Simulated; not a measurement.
# ZrS₂: thermal expansion from first principles

ZrS₂ (space group P3̄m1, No. 164), with a = 3.595 Å and c = 5.653 Å. Computed with LDA phonons from the program in the quasi-harmonic approximation.

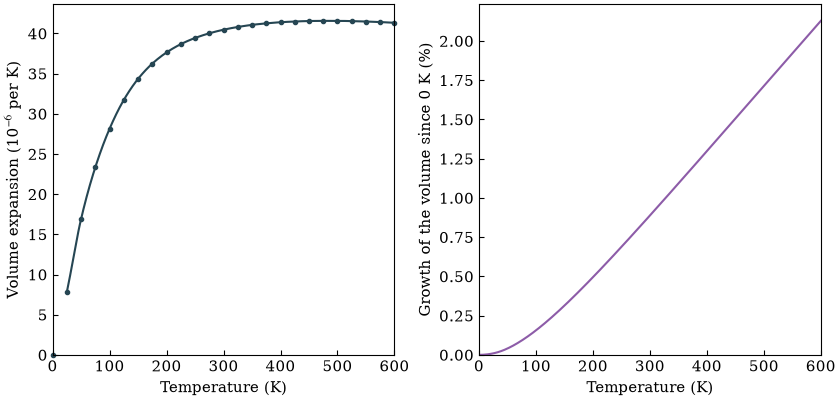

At 300 K the volume grows by 40.5 × 10⁻⁶ per kelvin. From 0 to 600 K the volume grows by 2.13 % in all. These are quasi-harmonic values: phonons at several volumes, no other anharmonic effects.

Cost of the run (DFPT phonons, LDA, ZrS2, 3 atoms, k-mesh 12×12×6, cutoff 420 eV, q-mesh 3×3×2): 15 s of wall time on 1 × NVIDIA GB200 (shared by up to 2 runs) with 18 threads of Arm Neoverse V2, shared host.
